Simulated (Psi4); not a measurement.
**HBS (hydrogen boron sulfide): r2SCAN/def2-TZVPPD**

Aim: the vertical singlet–triplet gap of HBS (hydrogen boron sulfide) at r2SCAN/def2-TZVPPD, from 2 runs. 

The results are computed with Psi4 1.11.

**Measured values to compare with.**

From NIST CCCBDB, for the gas: dipole moment 1.3 D.

How close the calculation comes is told below.

## Step 1: The system as given

HBS: 3 atoms, total charge 0, spin state singlet. As SMILES, `B=S`. The shape is that of a PBE0-D4/def2-TZVP optimisation.

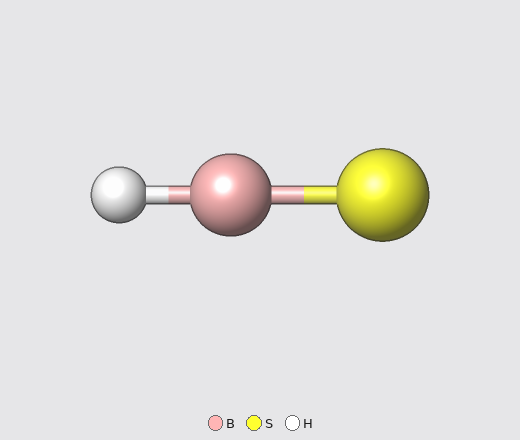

The structure, seen from a chosen angle (boron pink, sulfur yellow, hydrogen white).

## Step 2: Energy and forces at r2SCAN/def2-TZVPPD

Input file bhs.json:

```json
{
 "schema_name": "qcschema_input",
 "schema_version": 1,
 "molecule": {
  "schema_name": "qcschema_molecule",
  "schema_version": 2,
  "symbols": ["B", "S", "H"],
  "geometry": [-0.07305681, -0.02751441, 0.2546406, 0.75432198, 0.27899917, -2.63293651, -0.68126517, -0.25148475, 2.37827702],
  "molecular_charge": 0,
  "molecular_multiplicity": 1,
  "fix_symmetry": "c1",
  "fix_com": true,
  "fix_orientation": true
 },
 "driver": "gradient",
 "model": {
  "method": "r2scan",
  "basis": "def2-TZVPPD"
 },
 "keywords": {
  "reference": "rks",
  "puream": true,
  "e_convergence": 1e-09,
  "d_convergence": 1e-08,
  "scf_type": "pk",
  "dft_radial_points": 99,
  "dft_spherical_points": 590
 }
}
```

Launch:

```
psi4 --qcschema bhs.json -n 1 --memory 2200MB
```

stdout, cut to the lines that bear on the results:

```text
[...]
  Running in c1 symmetry.
[...]
  Nuclear repulsion =   31.801084817391231
[...]
  Multiplicity = 1
[...]
  Nalpha       = 11
  Nbeta        = 11
[...]
    Number of basis functions: 105
[...]
   @RKS iter   1:  -423.48633626528681   -2.70317e-01   5.17994e-03 DIIS/ADIIS
[...]
   @RKS iter  10:  -423.62421443741238   -5.85487e-12   5.00481e-09 DIIS
[...]
    Orbital Energies [Eh]
    ---------------------
    Doubly Occupied:
       1A    -88.534137     2A     -7.850159     3A     -6.686753
       4A     -5.791447     5A     -5.791447     6A     -5.791285
       7A     -0.695875     8A     -0.454421     9A     -0.356478
      10A     -0.281563    11A     -0.281563
[...]
  @RKS Final Energy:  -423.62421443741238
   => Energetics <=
    Nuclear Repulsion Energy =             31.8010848173912315
    One-Electron Energy =                -646.6684492859601505
    Two-Electron Energy =                 221.2891955647691873
    DFT Exchange-Correlation Energy =     -30.0460455336126735
    Empirical Dispersion Energy =           0.0000000000000000
    VV10 Nonlocal Energy =                  0.0000000000000000
    Total Energy =                       -423.6242144374123768
[...]
 Multipole Moments:
 ------------------------------------------------------------------------------------
     Multipole            Electronic (a.u.)      Nuclear  (a.u.)        Total (a.u.)
 ------------------------------------------------------------------------------------
 L = 1.  Multiply by 2.5417464519 to convert [e a0] to [Debye]
 Dipole X            :        -11.1714659           11.0226025           -0.1488635
 Dipole Y            :         -4.1300452            4.0749299           -0.0551152
 Dipole Z            :         38.9950661          -38.4755041            0.5195620
 Magnitude           :                                                    0.5432703
[...]
  -Total Gradient:
     Atom            X                  Y                   Z
    ------   -----------------  -----------------  -----------------
       1        0.001134740188     0.000382707515    -0.003987395238
       2       -0.000866761560    -0.000305455008     0.003036288353
       3       -0.000284090074    -0.000083439136     0.001007179439
[...]
```

The result, in JSON:

```text
{
 "driver": "gradient",
 "model": {
  "method": "r2scan",
  "basis": "def2-TZVPPD"
 },
 "success": true,
 "return_result": [0.0011347401884361785, 0.0003827075145585307, -0.003987395238062463, -0.0008667615604491946, -0.00030545500763787953, 0.0030362883527412787, -0.00028409007357506344, -8.343913624441271e-05, 0.0010071794386481148],
 "properties": {
  "calcinfo_nbasis": 105,
  "calcinfo_nmo": 105,
  "calcinfo_nalpha": 11,
  "calcinfo_nbeta": 11,
  "calcinfo_natom": 3,
  "nuclear_repulsion_energy": 31.80108481739123,
  "return_energy": -423.6242144374124,
  "return_gradient": [0.0011347401884361785, 0.0003827075145585307, -0.003987395238062463, -0.0008667615604491946, -0.00030545500763787953, 0.0030362883527412787, -0.00028409007357506344, -8.343913624441271e-05, 0.0010071794386481148],
  "scf_one_electron_energy": -646.6684492859602,
  "scf_two_electron_energy": 221.2891955647692,
  "scf_xc_energy": -30.046045533612673,
  "scf_dipole_moment": [-0.1488634721065747, -0.055115242746695436, 0.5195619579807484],
  "scf_total_energy": -423.6242144374124,
  "scf_total_gradient": [0.0011347401884361785, 0.0003827075145585307, -0.003987395238062463, -0.0008667615604491946, -0.00030545500763787953, 0.0030362883527412787, -0.00028409007357506344, -8.343913624441271e-05, 0.0010071794386481148],
  "scf_iterations": 10
 }
}
```

It took 15 s on 1 thread of Intel Xeon 6975P-C (Granite Rapids), shared host; peak memory 1 GiB.

## Step 3: The triplet: the energy at U-r2SCAN/def2-TZVPPD

Input file bhs.py:

```python
import psi4

psi4.set_memory(2200000000)
psi4.set_num_threads(1)
psi4.core.set_output_file('psi4.out', False)

molecule = psi4.geometry("""
0 3
B     -0.038660    -0.014560     0.134750
S      0.399170     0.147640    -1.393290
H     -0.360510    -0.133080     1.258530
units angstrom
symmetry c1
""")

options = {'basis': 'def2-TZVPPD', 'reference': 'uks', 'puream': True, 'e_convergence': 1e-09, 'd_convergence': 1e-08, 'scf_type': 'pk', 'dft_radial_points': 99, 'dft_spherical_points': 590, 'maxiter': 100}
psi4.set_options(options)

energy_value, wavefunction = psi4.energy("r2scan", return_wfn=True)
psi4.oeprop(wavefunction, "WIBERG_LOWDIN_INDICES", "MAYER_INDICES", "QUADRUPOLE", title="R2SCAN")
print(f'total energy {energy_value:.8f} hartree = {energy_value * 27.211386:.5f} eV')
for k, v in sorted(psi4.core.scalar_variables().items()):
    print(f'{k:45s} {v:18.10f}')
```

Launch:

```
python bhs.py
```

psi4.out, cut to the lines that bear on the results:

```text
[...]
  Running in c1 symmetry.
[...]
  Nuclear repulsion =   31.801084826958359
[...]
  Multiplicity = 3
[...]
  Nalpha       = 12
  Nbeta        = 10
[...]
    Number of basis functions: 105
[...]
   @UKS iter   1:  -423.30189876199097   -8.58785e-02   5.02827e-03 ADIIS/DIIS
[...]
   @UKS iter  19:  -423.46221648064716   -5.12273e-10   9.79634e-09 DIIS
[...]
   @S^2 Observed:                2.016250744E+00
[...]
  @UKS Final Energy:  -423.46221648064716
   => Energetics <=
    Nuclear Repulsion Energy =             31.8010848269583590
    One-Electron Energy =                -645.8651902527819857
    Two-Electron Energy =                 220.6868225743973824
    DFT Exchange-Correlation Energy =     -30.0849336292209237
    Empirical Dispersion Energy =           0.0000000000000000
    VV10 Nonlocal Energy =                  0.0000000000000000
    Total Energy =                       -423.4622164806471574
[...]
 Multipole Moments:
 ------------------------------------------------------------------------------------
     Multipole            Electronic (a.u.)      Nuclear  (a.u.)        Total (a.u.)
 ------------------------------------------------------------------------------------
 L = 1.  Multiply by 2.5417464519 to convert [e a0] to [Debye]
 Dipole X            :          1.2287722           -1.0652455            0.1635267
 Dipole Y            :          0.1270268           -0.1098397            0.0171871
 Dipole Z            :          0.0001685            0.0000000            0.0001685
 Magnitude           :                                                    0.1644275
 L = 2.  Multiply by 1.3450342976 to convert [e a0^2] to [Debye ang]
 Quadrupole XX       :        -68.8636525           53.7134602          -15.1501923
 Quadrupole XY       :         -5.6185010            5.5689030           -0.0495980
[...]
```

On the terminal:

```text
total energy -423.46221648 hartree = -11522.99383 eV
CURRENT ENERGY                                   -423.4622164806
CURRENT REFERENCE ENERGY                         -423.4622164806
DD SOLVATION ENERGY                                 0.0000000000
DFT FUNCTIONAL TOTAL ENERGY                      -423.4622164806
DFT TOTAL ENERGY                                 -423.4622164806
DFT VV10 ENERGY                                     0.0000000000
DFT XC ENERGY                                     -30.0849336292
GRID ELECTRONS ALPHA                               11.9999999814
GRID ELECTRONS BETA                                 9.9999999759
GRID ELECTRONS TOTAL                               21.9999999573
NUCLEAR REPULSION ENERGY                           31.8010848270
ONE-ELECTRON ENERGY                              -645.8651902528
PCM POLARIZATION ENERGY                             0.0000000000
PE ENERGY                                           0.0000000000
SCF ITERATION ENERGY                             -423.4622164806
SCF ITERATIONS                                     19.0000000000
SCF TOTAL ENERGY                                 -423.4622164806
TWO-ELECTRON ENERGY                               220.6868225744
XC GRID RADIAL POINTS                              99.0000000000
XC GRID SPHERICAL POINTS                          590.0000000000
XC GRID TOTAL POINTS                           170924.0000000000
```

Wall time 32 s (1 thread of Intel Xeon 6975P-C (Granite Rapids), shared host); peak memory 1 GiB.

## Step 4: What came out

At r2SCAN/def2-TZVPPD:

```
                                        quantity          value
                           singlet: total energy  -423.62421 Eh
                          singlet: dipole moment         1.38 D
                            singlet: HOMO energy       -7.66 eV
                            singlet: LUMO energy       -1.88 eV
                          singlet: HOMO–LUMO gap        5.78 eV
               singlet: largest force on an atom     0.214 eV/Å
                           triplet: total energy  -423.46222 Eh
                          triplet: dipole moment         0.42 D
     triplet: HOMO energy (highest over α and β)       -3.42 eV
                                   triplet: ⟨S²⟩          2.016
vertical energy of the triplet above the singlet       4.408 eV
```

In words: At this shape the triplet lies 4.41 eV (102 kcal/mol) above the singlet. At r2SCAN/def2-TZVPPD: Experiment gives 1.30 D for the dipole moment (NIST CCCBDB), so the computed value is 0.08 D (6 %) too high.
